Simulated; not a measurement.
**Single-point calculation of MoS2**

The run: single-point calculation of MoS2 (P6₃/mmc, 6 atoms in the cell). Method and program: DFT, PBE, plane waves, PAW, no spin polarisation.

The structure derives from a Materials Project entry. Figures and captions count atoms from 1; the log counts them from 0 in places.

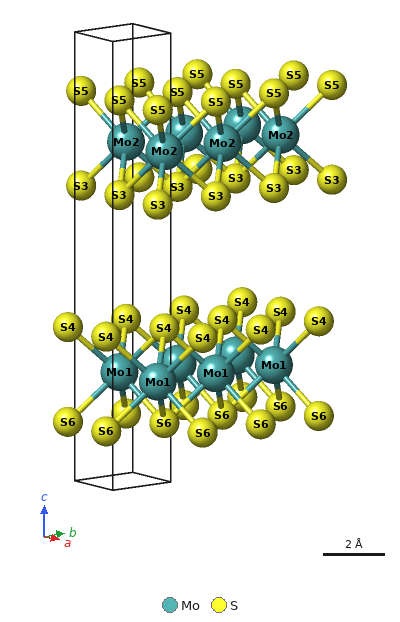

**Figure 1.** The structure as given in the input (ball-and-stick view of the cell of the calculation, repeated 2 × 3 × 1, seen slightly off an axis; bonded neighbours outside the cell are drawn too; atoms are numbered from 1 in the order of the input). Near neighbours in the crystal (not all of them lie inside the picture): Mo has 6 S at 2.41 Å; S has 3 Mo at 2.41 Å.

**Results in brief**

| quantity | value |
| --- | --- |
| outcome | converged |
| space group (tolerance 0.01 Å) | P6₃/mmc (194) |
| electrons treated | 52 |
| free energy | −13525.6413 eV |
| Fermi energy | 8.313 eV |
| gap on the k-point mesh | 1.45 eV |
| pressure | 0.00 GPa |
| largest force (length of the vector) | 0.002 eV/Å |
| hardware | 4 threads of Intel Xeon @ 2.70GHz, 189 GiB of memory available, shared host |
| wall time | 2.8 s (CPU time 9.6 s) |
| peak memory | 0.52 GiB |

**Remarks**

Settings chosen away from the usual ones: scf.algorithm set to density_mixing; scf.occupations.width set to 0.05 (from 0.02); basis.ecutwfc removed.

**The input**
```yaml
crystal:
  lattice:
    - [3.1850687701, 2.9e-09, 0.0]
    - [-1.5925343876, 2.7583504663, 0.0]
    - [0.0, 0.0, 14.8080039946]
  atoms:
    - { symbol: Mo, position: [0.6666666667, 0.3333333333, 0.25] }
    - { symbol: Mo, position: [0.3333333333, 0.6666666667, 0.75] }
    - { symbol: S, position: [0.6666666667, 0.3333333333, 0.6444804197] }
    - { symbol: S, position: [0.3333333333, 0.6666666667, 0.3555195803] }
    - { symbol: S, position: [0.6666666667, 0.3333333333, 0.8555195803] }
    - { symbol: S, position: [0.3333333333, 0.6666666667, 0.1444804197] }
kpoints:
  mp_grid: { grid: [12, 12, 2] }
hamiltonian:
  xc: pbe
scf:
  occupations: { method: gaussian, width: 0.05 }
  algorithm: density_mixing
output:
  forces: true
  eigenvalues: true
  stress: true
```

Launched with:
```bash
dft run input.yaml --threads 4 --pin off --max-ram 8192MiB --backend cpu --events-out ev --progress --plain --runs-dir out
```

**The program's output**
```
Engine: dft, x86_64-unknown-linux-gnu
Pseudopotentials: kind: paw
Pseudopotential: Mo, paw, valence charge 14, recommended cutoff 420 eV (normal), Mo.paw
Pseudopotential: S, paw, valence charge 6, recommended cutoff 420 eV (normal), S.paw
Functional definition: PBE
  parameter kappa = 0.804
  parameter beta = 0.06672455060314922
  exchange = pbe_x(kappa = kappa, mu = beta*pi^2/3)
  correlation = pbe_c(beta = beta)
Crystal: 6 atoms, lattice volume = 130.096 Å³
Basis set: ecut = 420 eV, 2581 PW (Γ), exchange–correlation on 48×48×200 points (8 copies of the dense FFT grid, shifted against one another)
Bands: 32, of which v1, the nominal top of the filled ones, is band 26 counted from 1 (25 counted from 0)
Symmetry: 24 space group operations
Space group: P63/mmc (ITA 194), of the structure as read, at distance tolerance 5.1e-5 Å
k-points: 38 of 288
Non-local potential: Mo, projectors of the file, l = 0: 3, l = 1: 2, l = 2: 2, l = 3: 1
Non-local potential: S, projectors of the file, l = 0: 2, l = 1: 2, l = 2: 2
PAW form: soft (Blöchl's): semilocal exchange-correlation on the pseudo side does not see the compensation charge
PAW one-centre angular grid: Mo, 590 points (default); XC on 64 Gauss nodes
PAW one-centre angular grid: S, 110 points (default); XC on 64 Gauss nodes
Initial density: superposition of atomic densities (neutral atoms: chi_scale 0, normalization atom), corrected by the library's trained network
Initial wavefunctions: pseudopotential atomic-orbital guess
Functional: x = pbe(κ = 0.804, μ = 0.2195149727645171), c = pbe(β = 0.06672455060314922)
SCF iter   1: F=—  HF=-13525.627369 eV  |F-HF|=—  |Δ(HF+E_count)|=         —  Δρ=4.97e-3  dr2=1.34e-2  ethr=1.77e-3  ⟨swp⟩=7.8  Hψ=5995  notcnv=0
preconditioner: auto → Resta (q_TF=auto, 2.342 Å⁻¹)  ε∞=7.5  [insulator: Δε(μ)=1.430 eV  Ē_g=7.650 eV  σ=0.050 eV  W_gap=1.00  n_scr=28 (ndim 8)  ℏωp=19.5 eV  f_vac=0.186  D(μ)=0.00/eV (n_scr^D=0)  ε∞_Penn≈7.5]
SCF iter   2: F=—  HF=-13525.636129 eV  |F-HF|=—  |Δ(HF+E_count)|=   8.76e-3  Δρ=2.82e-3  dr2=3.18e-3  ethr=2.59e-5  ⟨swp⟩=2.4  Hψ=2432  notcnv=0  defer=6
SCF iter   3: F=—  HF=-13525.640717 eV  |F-HF|=—  |Δ(HF+E_count)|=   4.59e-3  Δρ=1.13e-3  dr2=1.54e-3  ethr=6.11e-6  ⟨swp⟩=2.0  Hψ=1666  notcnv=0  defer=6
SCF iter   4: F=—  HF=-13525.641331 eV  |F-HF|=—  |Δ(HF+E_count)|=   6.13e-4  Δρ=1.33e-4  dr2=4.31e-5  ethr=2.96e-6  ⟨swp⟩=2.0  Hψ=1621  notcnv=0  defer=6
SCF iter   5: F=—  HF=-13525.641287 eV  |F-HF|=—  |Δ(HF+E_count)|=   4.32e-5  Δρ=5.62e-5  dr2=1.38e-5  ethr=8.29e-8  ⟨swp⟩=2.0  Hψ=1836  notcnv=0  defer=6
SCF iter   6: F=—  HF=-13525.641288 eV  |F-HF|=—  |Δ(HF+E_count)|=   3.56e-7  Δρ=2.07e-5  dr2=1.65e-6  ethr=2.66e-8  ⟨swp⟩=2.0  Hψ=1494  notcnv=0  defer=6
SCF iter   7: F=-13525.641289 eV  HF=-13525.641289 eV  |F-HF|=4.19e-8  |Δ(HF+E_count)|=   8.12e-7  Δρ=5.10e-6  dr2=4.94e-8  ethr=1.92e-10  ⟨swp⟩=8.4  Hψ=6113  notcnv=0
SCF 1 converged in 7 iterations: F = -13525.641289 eV  dr2 = 4.94e-8
  greatest PAW one-centre occupation: 0.998 electrons in one spin orbital (limit 2), on the Mo atom at site 1 (counted from 0), in its partial waves of l = 0
```

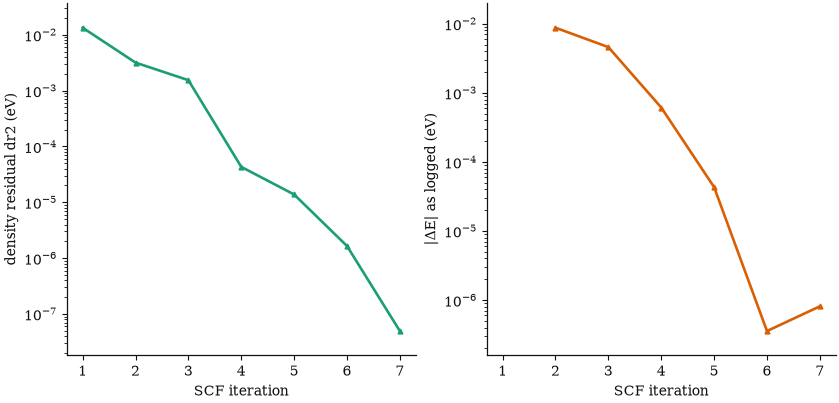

**Figure 2.** Convergence of the self-consistent field: density residual dr2 and size of the energy change against the SCF iteration. The residual falls at every step.

```
SCF converged after 7 iterations
Free energy (F): -13525.641289 eV
Harris-Foulkes:  -13525.641289 eV  (|F-HF|=4.19e-8)
Internal energy: -13525.641289 eV  (E = F + TS)
E sigma→0 (E₀):  -13525.641289 eV
Fermi energy:    8.313200 eV
--- Per-component energies (eV) ---
  E_band       = -459.272393
  E_kinetic    = 1309.798182
  E_local      = -5820.318496  (includes V_loc(G=0)·N_el)
  E_nonlocal   = 398.129042
  E_hartree    = 2384.184821
  E_xc         = -756.097946
  E_vxc        = -808.723259  (∫ρ·V_xc dr)
  E_paw        = -8802.940957  (= ΣΔE_a)
  E_vpaw       = -306.535874  (= ΣTr[D̂ρ^β])
  E_aug_tail   = 0.000085  (compensation charges beyond the density's cutoff)
  E_ewald      = -2238.396020
  E_smearing   = -0.000000  (= −TS)
  E_closure    = -0.000000  (closes the sum)
  Σ components = -13525.641289   (vs F -13525.641289, Δ=0.00e0)
--- Forces (eV/Å), atoms counted from 1 ---
  atom   1  Mo     0.00000000     0.00000000     0.00000000
  atom   2  Mo    -0.00000000    -0.00000000     0.00000000
  atom   3  S     -0.00000000    -0.00000000    -0.00153056
  atom   4  S      0.00000000     0.00000000     0.00153056
  atom   5  S     -0.00000000    -0.00000000     0.00153056
  atom   6  S      0.00000000     0.00000000    -0.00153056
  max |Σ_I F_I| component: 9.25e-18 eV/Å
--- Stress (GPa, compression-positive) ---
        0.001572       0.000000       0.000000
        0.000000       0.001572       0.000000
        0.000000       0.000000       0.011644
  P = ⅓ Tr σ = 0.0049 GPa (0.049 kbar)
--- Band table (eV; the first three rows and the last of 38) ---
  k-point 0: bands = ["-53.4903", "-53.4903", "-27.6250", "-27.6249", "-27.4206", "-27.4206", "-27.4206", "-27.4206", "-6.7033", "-6.6834", "-5.4071", "-5.3706", "1.7057", "1.8743", "4.7743", "4.7743", "4.7748", "4.7748", "5.3367", "5.8772", "5.8772", "5.8793", "5.8793", "5.9207", "7.1978", "7.5920", "10.1355", "10.1355", "10.1373", "10.1373", "10.3792", "10.3792"]
  k-point 1: bands = ["-53.4903", "-53.4903", "-27.6249", "-27.6249", "-27.4206", "-27.4206", "-27.4206", "-27.4206", "-6.6935", "-6.6935", "-5.3887", "-5.3887", "1.7870", "1.7870", "4.7746", "4.7746", "4.7746", "4.7746", "5.6003", "5.6003", "5.8783", "5.8783", "5.8783", "5.8783", "7.4268", "7.4268", "10.1363", "10.1363", "10.1363", "10.1363", "10.3845", "10.3845"]
  k-point 2: bands = ["-53.4878", "-53.4878", "-27.6200", "-27.6200", "-27.4459", "-27.4459", "-27.4263", "-27.4263", "-6.6014", "-6.5816", "-5.3646", "-5.3294", "1.8225", "1.9904", "4.5467", "4.5478", "4.8807", "4.8816", "4.9705", "5.2533", "5.7148", "5.7172", "6.1011", "6.3737", "7.1734", "7.5030", "9.9919", "10.0206", "10.0700", "10.1662", "10.2628", "10.2757"]
  k-point 37: bands = ["-53.4486", "-53.4486", "-27.6978", "-27.6978", "-27.6553", "-27.6553", "-27.5414", "-27.5414", "-4.5718", "-4.5718", "-4.4908", "-4.4908", "2.0001", "2.0001", "2.8142", "2.8142", "3.3325", "3.3325", "3.8374", "3.8374", "4.5246", "4.5246", "5.2410", "5.2410", "7.3638", "7.3638", "9.0380", "9.0380", "10.4405", "10.4405", "10.9059", "10.9059"]
```

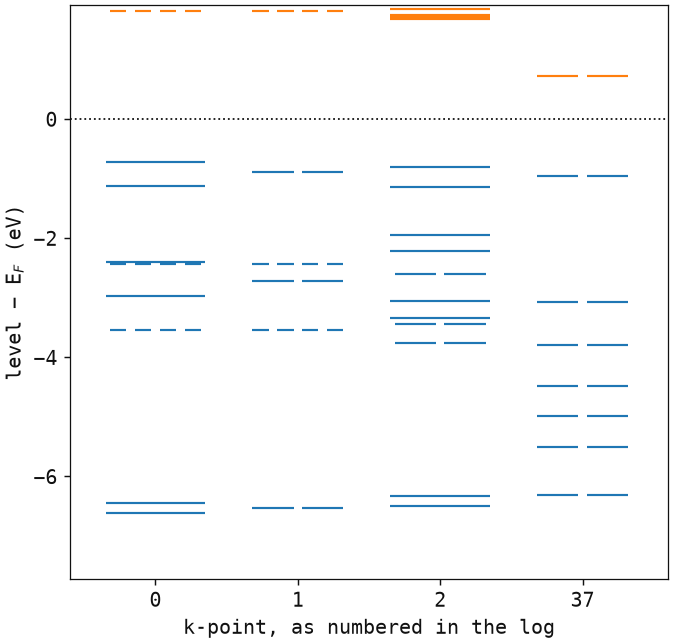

**Figure 3.** Kohn–Sham levels near the Fermi level (dotted) at the few k-points that the log prints; levels within 0.02 eV of each other stand side by side. Among these points the highest filled and lowest empty levels are 1.45 eV apart, which is the gap on the mesh.
